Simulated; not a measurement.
LiCu2P2: single-point calculation

LiCu2P2 (I4/mmm, 5 atoms in the cell), computed with DFT, PBE, plane waves, PAW, Ueff = 6 eV on Cu d, no spin polarisation.

The structure derives from an entry of the Crystallography Open Database. Figures and captions count atoms from 1; the log counts them from 0 in places.

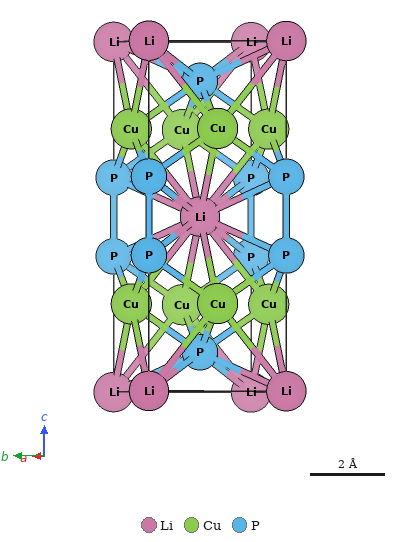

Figure 1. The structure as given in the input (ball-and-stick view of the cell 2 times as large as that of the calculation, set on its symmetry axes, seen at an oblique angle). An atom can appear more than once, as a periodic image.

Input
```yaml
crystal:
  lattice:
    - [-1.940383904914, 1.940383904914, 4.790350680961]
    - [1.940383904914, -1.940383904914, 4.790350680961]
    - [1.940383904914, 1.940383904914, -4.790350680961]
  atoms:
    - { symbol: Li, position: [-3.174765266999e-34, 3.020279682147e-34, -4.443833792564e-35] }
    - { symbol: Cu, position: [0.75, 0.25, 0.5] }
    - { symbol: Cu, position: [0.25, 0.75, 0.5] }
    - { symbol: P, position: [0.387606794963, 0.387606794963, -2.472085006222e-35] }
    - { symbol: P, position: [0.612393205037, 0.612393205037, -1.989690052573e-35] }
basis:
  ecutwfc: 420
  ecutrho_ratio: 4
kpoints:
  mp_grid: { grid: [8, 8, 8] }
hamiltonian:
  xc: pbe
  hubbard: { sites: [{ species: Cu, l: d, u_eff: 6.0 }], double_counting: fll }
scf:
  occupations: { method: gaussian, width: 0.001 }
  mixing: { preconditioner: none }
output:
  forces: true
  stress: true
```

Run on 4 threads of Arm Neoverse V2, 24 GiB of memory available, shared host.

Launched with:
```bash
dft run input.yaml --threads 4 --pin off --max-ram 8192MiB --backend cpu --events-out ev --progress --plain --runs-dir out
```

What the program printed
```
basis.fft_grid_basis auto: the FFT boxes are laid along the combinations [[1, 0, 1], [0, 1, 1], [0, 0, 1]] of the cell's own vectors, 3.881, 3.881 and 5.521 Å long. The dense box has 27×27×40 points. Along the cell's own vectors, as sized, it would have 40×40×40, 2.19 times as many. Of the 16 symmetry operations that the crystal satisfies within crystal.symmetry.tolerance (time reversal apart; of a slab, those that keep its plane) the dense box along the cell's own vectors carries 16, and the one as laid loses 12 of those. basis.fft_grid_basis: typed keeps the cell's own vectors: state it where this run's energies or levels are differenced outside the engine with another run's, or held beside a run that keeps those vectors.
Li: projections on atomic orbitals take those of the free atom 1s2 2s1, of charge +0.00 (hamiltonian.pseudopotentials.projection_atoms); the dataset's partial waves leave at most 8.9e-11 of an orbital's norm unspanned inside its sphere
Cu: projections on atomic orbitals take those of the free atom [Ne] 3s2 3p6 3d10 4s1, of charge +0.00 (hamiltonian.pseudopotentials.projection_atoms); the dataset's partial waves leave at most 2.0e-6 of an orbital's norm unspanned inside its sphere
P: projections on atomic orbitals take those of the free atom [Ne] 3s2 3p3, of charge +0.00 (hamiltonian.pseudopotentials.projection_atoms); the dataset's partial waves leave at most 1.0e-7 of an orbital's norm unspanned inside its sphere
Engine: dft, aarch64-unknown-linux-gnu
Pseudopotentials: kind: paw
Pseudopotential: Li, paw, valence charge 3, recommended cutoff 420 eV (normal), Li.paw
Pseudopotential: Cu, paw, valence charge 19, recommended cutoff 420 eV (normal), Cu.paw
Pseudopotential: P, paw, valence charge 5, recommended cutoff 420 eV (normal), P.paw
Functional definition: PBE
  parameter kappa = 0.804
  parameter beta = 0.06672455060314922
  exchange = pbe_x(kappa = kappa, mu = beta*pi^2/3)
  correlation = pbe_c(beta = beta)
Crystal: 5 atoms, lattice volume = 72.144 Å³
Basis set: ecut = 420 eV, 1405 PW (Γ), FFT grids on a1+a3, a2+a3, a3, exchange–correlation on 54×54×80 points (8 copies of the dense FFT grid, shifted against one another)
Bands: 31, of which v1, the nominal top of the filled ones, is band 26 counted from 1 (25 counted from 0)
Symmetry: 16 space group operations
Space group: I4/mmm (ITA 139), of the structure as read, at distance tolerance 4.2e-5 Å
k-points: 59 of 512
Non-local potential: Li, projectors of the file, l = 0: 3, l = 1: 2, l = 2: 1
Non-local potential: Cu, projectors of the file, l = 0: 3, l = 1: 2, l = 2: 3, l = 3: 1
Non-local potential: P, projectors of the file, l = 0: 2, l = 1: 2, l = 2: 2
PAW form: soft (Blöchl's): semilocal exchange-correlation on the pseudo side does not see the compensation charge
PAW one-centre angular grid: Li, 110 points (default); XC on 64 Gauss nodes
PAW one-centre angular grid: Cu, 590 points (default); XC on 64 Gauss nodes
PAW one-centre angular grid: P, 110 points (default); XC on 64 Gauss nodes
Initial density: superposition of atomic densities (chi_scale 0.1, normalization cell, long waves of neutral atoms under a Hubbard term (reshape's long-wave potential 0.00 eV rms, cloud 2.60 Å wide))
Initial wavefunctions: pseudopotential atomic-orbital guess
Functional: x = pbe(κ = 0.804, μ = 0.2195149727645171), c = pbe(β = 0.06672455060314922)
SCF iter   1: F=—  HF=-14967.272202 eV  |F-HF|=—  |Δ(HF+E_count)|=         —  Δρ=7.68e-2  dr2=3.26e0  ethr=3.10e-3  ⟨swp⟩=6.9  Hψ=7953  notcnv=0
SCF iter   2: F=—  HF=-14967.947513 eV  |F-HF|=—  |Δ(HF+E_count)|=   6.75e-1  Δρ=8.83e-2  dr2=3.90e0  ethr=3.10e-3  ⟨swp⟩=3.2  Hψ=4311  notcnv=0  defer=74
SCF iter   3: F=—  HF=-14966.766713 eV  |F-HF|=—  |Δ(HF+E_count)|=    1.18e0  Δρ=1.23e-2  dr2=6.57e-2  ethr=3.10e-3  ⟨swp⟩=3.0  Hψ=3634  notcnv=0  defer=71
SCF iter   4: F=—  HF=-14966.762173 eV  |F-HF|=—  |Δ(HF+E_count)|=   4.54e-3  Δρ=5.62e-3  dr2=1.58e-2  ethr=1.29e-4  ⟨swp⟩=3.5  Hψ=3903  notcnv=0  defer=71
SCF iter   5: F=—  HF=-14966.759908 eV  |F-HF|=—  |Δ(HF+E_count)|=   2.26e-3  Δρ=3.06e-4  dr2=1.03e-4  ethr=3.09e-5  ⟨swp⟩=2.7  Hψ=2937  notcnv=0  defer=72
SCF iter   6: F=—  HF=-14966.759911 eV  |F-HF|=—  |Δ(HF+E_count)|=   2.52e-6  Δρ=1.87e-4  dr2=2.12e-5  ethr=2.03e-7  ⟨swp⟩=3.2  Hψ=3383  notcnv=0  defer=72
SCF iter   7: F=—  HF=-14966.759916 eV  |F-HF|=—  |Δ(HF+E_count)|=   5.11e-6  Δρ=4.64e-5  dr2=1.11e-6  ethr=4.15e-8  ⟨swp⟩=2.3  Hψ=2870  notcnv=0  defer=72
SCF iter   8: F=—  HF=-14966.759916 eV  |F-HF|=—  |Δ(HF+E_count)|=   2.49e-7  Δρ=2.44e-5  dr2=3.10e-7  ethr=1.96e-10  ⟨swp⟩=5.2  Hψ=6444  notcnv=0
SCF iter   9: F=-14966.759916 eV  HF=-14966.759916 eV  |F-HF|=2.26e-8  |Δ(HF+E_count)|=   2.16e-8  Δρ=7.12e-6  dr2=2.75e-8  ethr=1.96e-10  ⟨swp⟩=4.6  Hψ=5963  notcnv=0
SCF 1 converged in 9 iterations: F = -14966.759916 eV  dr2 = 2.75e-8
  greatest PAW one-centre occupation: 1.000 electrons in one spin orbital (limit 2), on the Cu atom at site 2 (counted from 0), in its partial waves of l = 0
```

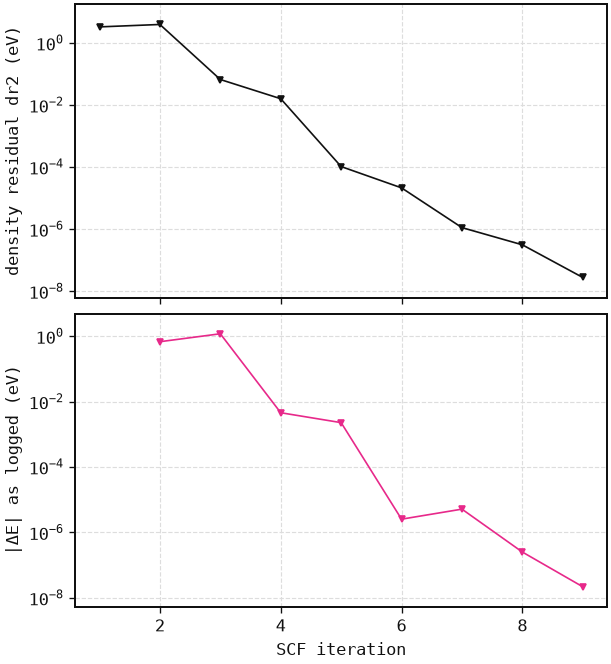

Figure 2. Convergence of the self-consistent field: density residual dr2 and size of the energy change against the SCF iteration. The residual falls almost steadily, with no more than small rises.

```
SCF converged after 9 iterations
Free energy (F): -14966.759916 eV
Harris-Foulkes:  -14966.759916 eV  (|F-HF|=2.26e-8)
Internal energy: -14966.759907 eV  (E = F + TS)
E sigma→0 (E₀):  -14966.759912 eV
Entropy (-TS):   -0.000009 eV (-0.002 meV/atom)
Fermi energy:    10.123302 eV
--- Per-component energies (eV) ---
  E_band       = -1046.227107
  E_kinetic    = 766.805074
  E_local      = -12011.557908  (includes V_loc(G=0)·N_el)
  E_nonlocal   = 827.484541
  E_hartree    = 5374.155108
  E_xc         = -313.803199
  E_vxc        = -367.886898  (∫ρ·V_xc dr)
  E_hubbard    = 1.072108  (on-site DFT+U / exact-exchange correction)
  E_vhub       = -56.762675  (the Hubbard potential's part of the band-sum identity)
  E_paw        = -4496.894742  (= ΣΔE_a)
  E_vpaw       = -952.643239  (= ΣTr[D̂ρ^β])
  E_aug_tail   = 0.000630  (compensation charges beyond the density's cutoff)
  E_ewald      = -5114.021518
  E_smearing   = -0.000009  (= −TS)
  E_closure    = -0.000000  (closes the sum)
  Σ components = -14966.759916   (vs F -14966.759916, Δ=0.00e0)
--- Forces (eV/Å), atoms counted from 1 ---
  atom   1  Li     0.00000000     0.00000000    -0.00000000
  atom   2  Cu    -0.00000000     0.00000000     0.00000000
  atom   3  Cu    -0.00000000     0.00000000     0.00000000
  atom   4  P      0.00000000    -0.00000000     0.59307009
  atom   5  P      0.00000000    -0.00000000    -0.59307009
  max |Σ_I F_I| component: 6.94e-18 eV/Å
--- Stress (GPa, compression-positive) ---
        2.417289       0.000000       0.000000
        0.000000       2.417289       0.000000
        0.000000      -0.000000       1.823873
  P = ⅓ Tr σ = 2.2195 GPa (22.195 kbar)
Occupation matrices written to [file]
```

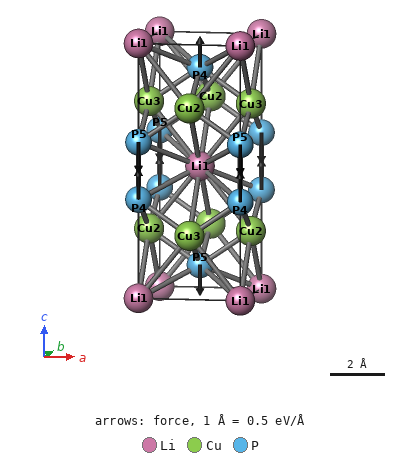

Figure 3. Forces on the atoms as black arrows (ball-and-stick view of the cell 2 times as large as that of the calculation, set on its symmetry axes, seen slightly off an axis; atoms are numbered from 1 in the order of the input). The largest act on P4, P5 (0.59 eV/Å). The geometry is not a stationary point of this energy.

Results in brief

```json
{"quantity": "outcome", "value": "converged"}
{"quantity": "space group (tolerance 0.01 Å)", "value": "I4/mmm (139)"}
{"quantity": "electrons treated", "value": "51"}
{"quantity": "free energy", "value": "−14966.7599 eV"}
{"quantity": "Fermi energy", "value": "10.123 eV"}
{"quantity": "pressure", "value": "2.22 GPa"}
{"quantity": "largest force (length of the vector)", "value": "0.593 eV/Å"}
{"quantity": "wall time", "value": "2.6 s (CPU time 9.8 s)"}
{"quantity": "peak memory", "value": "0.52 GiB"}
```

Remarks

Settings chosen away from the usual ones: hamiltonian.hubbard = {"sites": [{"species": "Cu", "l": "d", "u_eff": 6.0}], "double_counting": "fll"}, scf.mixing.preconditioner = "none", scf.occupations.method = "gaussian", scf.occupations.width = 0.001.
